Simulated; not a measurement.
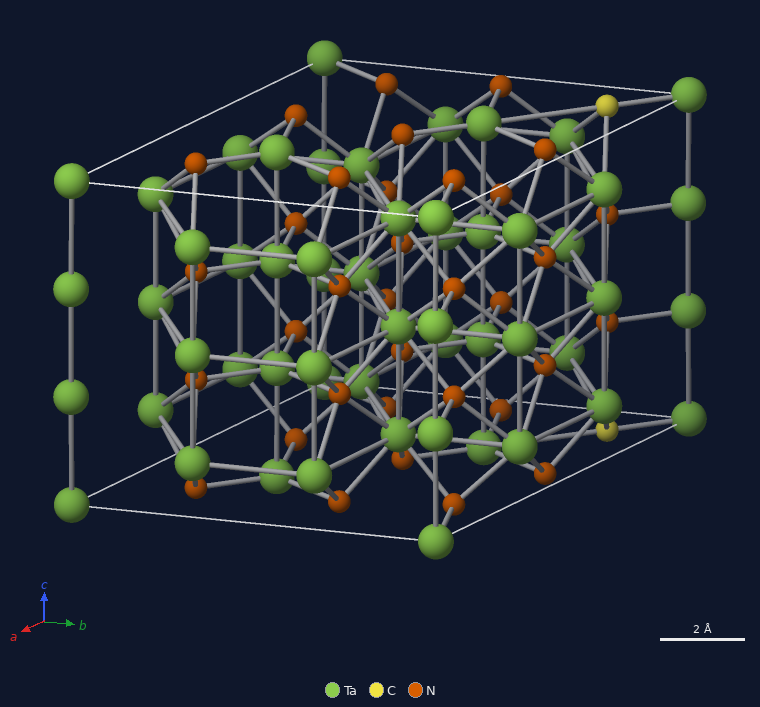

**Figure 1.** The input geometry (ball-and-stick view of the cell of the calculation, seen at an oblique angle).

**Run report: Ta27CN26, single-point calculation (part 1 of 2)**

The run: single-point calculation of Ta27CN26 (defect cell, 54 atoms in the cell). Method and program: DFT PBE, scalar-relativistic, plane waves, PAW, spin-polarised.

The structure derives from an entry of the Crystallography Open Database.

Output:
```
Warning: checkpoint.read: spin seed differs: saved 846a47d4c2dc…, current fabeab18c3a5…; the loaded state replaces the seed-built initial guess (but the starting_ns of a DFT+U solve that opens without the state's occupation matrices), so the run may converge into the producing seed's basin, or, where the symmetry group that follows from this deck's starting moments and starting_ns does not hold the saved magnetisation, lose that magnetisation at its first build. Where atoms have moved since the state was saved, this difference can also decide whether moments are moved with them. A self-consistent run of this deck without the state starts from its starting moments and, under a DFT+U term, its starting_ns
scf.n_extra_bands = 20 over 243 filled bands (N_el = 485.0): the run solves 263 bands
Engine: dft, aarch64-unknown-linux-gnu
Pseudopotentials: kind: paw
Pseudopotential: Ta, paw, valence charge 13, recommended cutoff 420 eV (normal), Ta.paw
Pseudopotential: C, paw, valence charge 4, recommended cutoff 420 eV (normal), C.paw
Pseudopotential: N, paw, valence charge 5, recommended cutoff 420 eV (normal), N.paw
Functional definition: PBE
  parameter kappa = 0.804
  parameter beta = 0.06672455060314922
  exchange = pbe_x(kappa = kappa, mu = beta*pi^2/3)
  correlation = pbe_c(beta = beta)
Crystal: 54 atoms, lattice volume = 610.759 Å³
Basis set: ecut = 420 eV, 11873 PW (Γ), exchange–correlation on 128×128×120 points (8 copies of the dense FFT grid, shifted against one another)
Bands: 263, of which v1, the nominal top of the filled ones, is band 243 counted from 1 (242 counted from 0)
Symmetry: 1 space group operations
Space group: P1 (ITA 1), of the structure as read, at distance tolerance 8.5e-5 Å
k-points: 10 of 18 (time reversal used)
Non-local potential: Ta, projectors of the file, l = 0: 3, l = 1: 2, l = 2: 2, l = 3: 1
Non-local potential: C, projectors of the file, l = 0: 2, l = 1: 2, l = 2: 1
Non-local potential: N, projectors of the file, l = 0: 2, l = 1: 2, l = 2: 1
PAW form: soft (Blöchl's): semilocal exchange-correlation on the pseudo side does not see the compensation charge
PAW one-centre angular grid: Ta, 590 points (default); XC on 64 Gauss nodes
PAW one-centre angular grid: C, 110 points (default); XC on 64 Gauss nodes
PAW one-centre angular grid: N, 110 points (default); XC on 64 Gauss nodes
Initial density: read from a saved state, or passed on in memory by an earlier SCF of this step, an earlier step, the calling program or the single point that the run made first
Stability of the state it starts from, as read at its close in the collinear treatment: not read negative (Ritz values of 1 − χ₀K, real part plus size of imaginary part, from 1.2 to 1.3, by its mixing steps under no symmetry); its run was given moments
Initial wavefunctions: pseudopotential atomic-orbital guess
Functional: x = pbe(κ = 0.804, μ = 0.2195149727645171), c = pbe(β = 0.06672455060314922)
iter 1 solved again at ethr=3.08e-8 eV; its pass at ethr=3.10e-3 eV (dr2=1.49e-4 eV) is discarded
SCF iter   1: F=—  HF=-278467.204518 eV  |F-HF|=—  |Δ(HF+E_count)|=         —  Δρ=5.08e-7 (↑5.08e-7 ↓5.08e-7)  dr2=9.67e-9  dr2_m=1.14e-13  M=0.000 μB ∫|m|=0.000 μB  β_m=0.30  ethr=3.08e-8  ⟨swp⟩=4.1  Hψ=39270  notcnv=0
eigensolver tolerance schedule: the retry pair's looser diagonalisation over-reported the residual by 15438.11 of it (diagonalisation noise at 0.18 of the residual, at the tolerance the schedule requests for it); recorded, not acted on — ethr = c·dr2/N_el stays at c = 1.0e-1
preconditioner: auto → Kerker (q_TF=auto, 2.625 Å⁻¹)  [metal: Δε(μ)=0.014 eV  Ē_g=8.605 eV  σ=0.050 eV  W_gap=0.15  n_scr=198 (ndim 8)  ℏωp=24.6 eV  f_vac=0.000  D(μ)=22.16/eV (n_scr^D=162)]
spin=Collinear: Kerker preconditioning applied to the charge; magnetization (m = ρ↑ − ρ↓) channel mixes plain (no charge-response kernel on spin).
SCF iter   2: F=—  HF=-278467.205248 eV  |F-HF|=—  |Δ(HF+E_count)|=   7.30e-4  Δρ=2.94e-7 (↑2.94e-7 ↓2.93e-7)  dr2=4.24e-9  dr2_m=3.56e-14  M=0.000 μB ∫|m|=0.000 μB  β_m=0.47  ethr=1.99e-12  ⟨swp⟩=8.8  Hψ=17812  notcnv=0
SCF iter   3: F=-278467.205248 eV  HF=-278467.205248 eV  |F-HF|=8.73e-10  |Δ(HF+E_count)|=  4.07e-10  Δρ=1.20e-7 (↑1.20e-7 ↓1.20e-7)  dr2=1.17e-9  dr2_m=6.36e-15  M=0.000 μB ∫|m|=0.000 μB  ethr=1.00e-12  ⟨swp⟩=1.0  Hψ=13246  notcnv=0
SCF 1 converged in 3 iterations: F = -278467.205248 eV  dr2 = 1.17e-9
  greatest PAW one-centre occupation: 1.000 electrons in one spin orbital (limit 2), on the Ta atom at site 0 (counted from 0), in its partial waves of l = 0
NSCF: frozen V_eff on 10 k-points
SCF converged after 3 iterations
Magnetization: 0.0000 μB (242.5000 up, 242.5000 down)
Absolute magnetization: 0.0000 μB (∫|ρ↑−ρ↓|, with the PAW one-centre terms)
Spin contamination: 0.0000 ħ² per cell (⟨S²⟩ above its minimum at these occupations)
Per-site moments (μB) at R_I (Å): [(4.438519584022191e-9, 0.8430372588515352), (-2.15596450836481e-9, 0.8419887780384127), (-7.556285703492486e-9, 0.8421296957933965), (4.475642537471811e-9, 0.8423366317952068), (-7.906446176586315e-10, 0.8417463076152548), (-6.372761008320873e-9, 0.841821726036968), (4.605540582725713e-9, 0.8375908741767628), (-1.8347529661210457e-10, 0.8415755812451461), (-6.596845470868769e-9, 0.8416414478851824), (-3.07860328585292e-9, 0.8882093816711039), (2.344538154607238e-9, 0.8891108904622086), (8.89248415216022e-11, 0.8883131602637236), (-2.616079560050795e-9, 0.8868030918559165), (2.0553080448882044e-9, 0.8900309316183895), (1.0327442839025785e-11, 0.8871504711169635), (-1.2383107563753168e-10, 0.8868263560537737), (-1.925184799208196e-9, 0.889750672675137), (2.1019421026581657e-9, 0.8866851562094591), (-4.046546768861571e-11, 0.8867849336439492), (-1.7779986098871515e-9, 0.8898358280659054), (2.1096306541056933e-9, 0.8865627663113822), (-1.960072266275133e-9, 0.8881802523924753), (1.6637788510844448e-9, 0.8892054793320503), (1.1199546310513987e-9, 0.8883742172228192), (-2.128772844515345e-9, 0.8868683311648777), (2.1442703555290628e-9, 0.8900145363249268), (4.519387324601183e-10, 0.887151184926703), (1.5205192707111288e-8, 0.8525324496410119), (4.9141913916711176e-9, 0.8419887780384127), (7.086411177088414e-9, 0.8421296957933965), (-1.8096115611422802e-9, 0.8447856596665853), (1.113279216988821e-9, 0.8418146885443788), (3.765960914650972e-9, 0.8418285962459462), (-3.1417061129668075e-9, 0.8421213015391732), (1.0839024118539473e-10, 0.8426099955975319), (3.16230665876558e-9, 0.8426479621850638), (2.815257054923315e-9, 0.8375908741767628), (2.123557126353855e-9, 0.8416323675631936), (5.18198644237949e-9, 0.8416414478851824), (-3.2459333874596665e-9, 0.8431573708377281), (4.973301536436216e-10, 0.8426746675478136), (3.1283328544643717e-9, 0.8427699185106218), (1.2673941033906296e-9, 0.8423366317952068), (2.11885356666179e-9, 0.8417463076152548), (4.384640202875132e-9, 0.841821726036968), (-3.3247417649844347e-9, 0.8430372588515352), (7.78738099584144e-10, 0.842582264244876), (3.0884148810087032e-9, 0.842626051440506), (1.3086206153598241e-9, 0.8424370165078348), (2.2205237900878005e-9, 0.8418301128664872), (4.435445471402064e-9, 0.8419156594896912), (1.9002733401106512e-9, 0.8377139212670542), (2.1207124690303357e-9, 0.8415755812451461), (4.287024849896663e-9, 0.8416450043365894)]
Free energy (F): -278467.205248 eV
Harris-Foulkes:  -278467.205248 eV  (|F-HF|=8.73e-10)
Internal energy: -278467.177551 eV  (E = F + TS)
E sigma→0 (E₀):  -278467.191400 eV
Entropy (-TS):   -0.027697 eV (-0.513 meV/atom)
Fermi energy:    19.664467 eV
--- Per-component energies (eV) ---
  E_band       = -1933.970509
  E_kinetic    = 13456.189111
  E_local      = -18170.764772  (includes V_loc(G=0)·N_el)
  E_nonlocal   = 1606.448072
  E_hartree    = 6176.870108
  E_xc         = -7544.423118
  E_vxc        = -7603.918841  (∫ρ·V_xc dr)
  E_paw        = -230131.581173  (= ΣΔE_a)
  E_vpaw       = -3575.672415  (= ΣTr[D̂ρ^β])
  E_aug_tail   = 0.007695  (compensation charges beyond the density's cutoff)
  E_ewald      = -43859.923473
  E_smearing   = -0.027697  (= −TS)
  E_closure    = 0.000000  (closes the sum)
  Σ components = -278467.205248   (vs F -278467.205248, Δ=0.00e0)
--- Forces (eV/Å), atoms counted from 1 ---
  atom   1  Ta     0.01921781     0.00196826     0.00498067
  atom   2  Ta    -0.00970861     0.00016745     0.02233877
  atom   3  Ta    -0.01479096    -0.00227357    -0.01801024
  atom   4  Ta    -0.00769131    -0.00009139     0.00773080
  atom   5  Ta     0.00621666    -0.00099127     0.01325423
  atom   6  Ta     0.00769431    -0.00264804    -0.01139334
  atom   7  Ta    -0.00450442     0.00473027    -0.00139232
  atom   8  Ta     0.00247866    -0.00473135     0.01823181
  atom   9  Ta     0.00134475    -0.00057939    -0.01377773
  atom  10  Ta     0.00302026     0.00743546     0.00754607
  atom  11  Ta     0.00773184    -0.00056192    -0.00478237
  atom  12  Ta     0.00315114     0.00958973    -0.00706511
  atom  13  Ta    -0.00142923     0.00139426     0.00313548
  atom  14  Ta    -0.00282575    -0.00267974     0.00271023
  atom  15  Ta     0.00078456    -0.00073516    -0.00392034
  atom  16  Ta    -0.00147966     0.00083423     0.00044882
  atom  17  Ta    -0.00108407    -0.00056545     0.00196743
  atom  18  Ta     0.00235801     0.00351257    -0.00348343
  atom  19  Ta     0.00740476    -0.00474317     0.00400399
  atom  20  Ta     0.00005112    -0.00358916    -0.00138933
  atom  21  Ta     0.01034452    -0.00724743    -0.01293759
  atom  22  Ta     0.00227344     0.00183134     0.00929883
  atom  23  Ta     0.00499893     0.00470162    -0.00331485
  atom  24  Ta     0.00147862    -0.00037632    -0.01090853
  atom  25  Ta    -0.00704600    -0.00058279     0.00344865
  atom  26  Ta    -0.00805397     0.00216588     0.00436494
  atom  27  Ta    -0.00724642     0.00236717    -0.00555383
  atom  28  C     -0.02163679    -0.00353244     0.00563426
  atom  29  N      0.00008398    -0.00196917     0.00742060
  atom  30  N     -0.01041439     0.00276033     0.00898276
  atom  31  N     -0.00231517    -0.00153841    -0.00880660
  atom  32  N     -0.00558366     0.00059160     0.00161263
  atom  33  N     -0.00420678     0.00408696    -0.00322803
  atom  34  N      0.00027147    -0.00539392    -0.00320036
  atom  35  N     -0.00287083     0.00240539     0.00493617
  atom  36  N     -0.00420201    -0.00078800    -0.00843854
  atom  37  N      0.00252105    -0.00033934    -0.00645261
  atom  38  N     -0.00640814     0.00485888     0.00956545
  atom  39  N     -0.00028164     0.00215229    -0.00591369
  atom  40  N     -0.00400278     0.00436326    -0.01089247
  atom  41  N      0.00862192    -0.00141134     0.01714770
  atom  42  N      0.01061713    -0.00077571     0.00483013
  atom  43  N      0.00507024    -0.00243072    -0.00900255
  atom  44  N     -0.00125067     0.00535133     0.00133609
  atom  45  N     -0.00038865     0.00750256    -0.00619070
  atom  46  N     -0.00882255     0.00136314    -0.00705992
  atom  47  N      0.00664061     0.00411494     0.01622190
  atom  48  N      0.00701783     0.00397451     0.00051727
  atom  49  N      0.00973012     0.00423989    -0.01121352
  atom  50  N      0.00173849    -0.00719114     0.00566437
  atom  51  N      0.00572014    -0.00858907    -0.00384876
  atom  52  N      0.00507250    -0.00797733    -0.00640769
  atom  53  N     -0.00286953    -0.00576720     0.00650315
  atom  54  N     -0.00253619    -0.00836214    -0.00524866
  max |Σ_I F_I| component: 4.69e-6 eV/Å
--- Band table (eV; the first three rows and the last of 20) ---
  k-point 0 ↑: bands = ["-49.6000", "-49.5836", "-49.5834", "-49.5697", "-49.5690", "-49.5607", "-49.5541", "-49.5534", "-49.5411", "-49.5409", ... 53 levels left out ..., "-16.0131", "-15.9988", "-15.9391", "-15.9211", "-15.9005", "-15.8915", "-15.8867", "-15.8836", "-15.8584", "-15.8428", "-15.8426", "-15.8220", "-15.8106", "-15.7838", "-15.7810", "-15.7448", "-15.6715", "-15.6665", "-15.6663", "-15.6531", "-15.6518", "-15.6516", "-15.6423", "-15.6383", "-15.6304", "-15.6283", "-15.6270", "-15.6247", "-15.6236",
      "-15.6230", "-15.6152", "-15.6138", "-15.5938", "-15.5916", "-15.5321", "-15.5165", "-15.5139", "-15.5017", "-15.4931", "-15.4015", "-15.3657", "-15.2660", "-15.0172", "-15.0124", "-14.8929", "1.4500", "2.8266", "2.8312", "2.8818", "2.9390", "3.0352", "3.0858", "3.3421", "3.3467", "3.3473", "3.4040", "3.6232", "3.6270", "3.6314", "3.6332", "3.6470", "3.6528", "3.6552", "3.6686", "3.6849", "3.6877", "3.6997", "3.7468", "3.7560",
      "4.0724", "4.1255", "7.9364", "10.4156", "11.4773", "11.4819", "11.5550", "11.5702", "11.5844", "11.6232", "11.6304", "11.6314", "11.6319", "11.6480", "11.6483", "11.6857", "11.6941", "11.7444", "11.8165", "11.8354", "11.9365", "11.9616", "11.9829", "12.0033", "12.0780", "12.1508", "12.1530", "12.1933", "12.9317", "12.9338", "12.9357", "12.9457", "12.9730", "12.9899", "12.9994", "13.0064", "13.0611", "13.0828", "13.0928", "13.2037",
      "13.2549", "13.2565", "13.2844", "13.3635", "13.3641", "13.7205", "13.7221", "13.7229", "13.8369", "13.8673", "13.9199", "13.9250", "13.9652", "13.9817", "14.0080", "14.0374", "14.3017", "14.6772", "14.6883", "14.7160", "14.7175", "14.7523", "14.7542", "14.7601", "14.7760", "14.7917", "14.8390", "14.8462", "14.8973", "14.9793", "15.0341", "15.0778", "15.1713", "15.1776", "15.1808", "15.1816", "15.1828", "15.1853", "15.3261", "15.4235",
      "15.4798", "15.7366", "15.8665", "16.0200", "16.1845", "16.1951", "16.5876", "17.1740", "17.1815", "17.2921", "17.2968", "17.4175", "17.4390", "17.4570", "17.4588", "17.8149", "17.8156", "17.8368", "17.8500", "17.8509", "17.8690", "17.8771", "17.8876", "17.8930", "17.9070", "17.9111", "17.9434", "18.0599", "18.9188", "18.9244", "19.9679", "20.0432", "20.4009", "20.4042", "21.0189", "21.0775", "21.3143", "21.3164", "21.3397", "21.3731",
      "21.3797", "21.3854", "21.3907", "21.3943", "21.3951", "21.4189", "21.4323", "21.4628", "21.4713", "21.4811", "21.5495"]
```

Run time: the run behind this (54 atoms in its input, 3 SCF iterations) took 25 min (wall time) on 8 threads of Arm Neoverse N1, with a peak memory of 8.1 GiB. Launch command: `dft run input.yaml --threads 8 --pin off --max-ram 16384MiB --backend cpu --events-out ev --progress --plain --runs-dir out`. The host was shared, and the program was a development build.
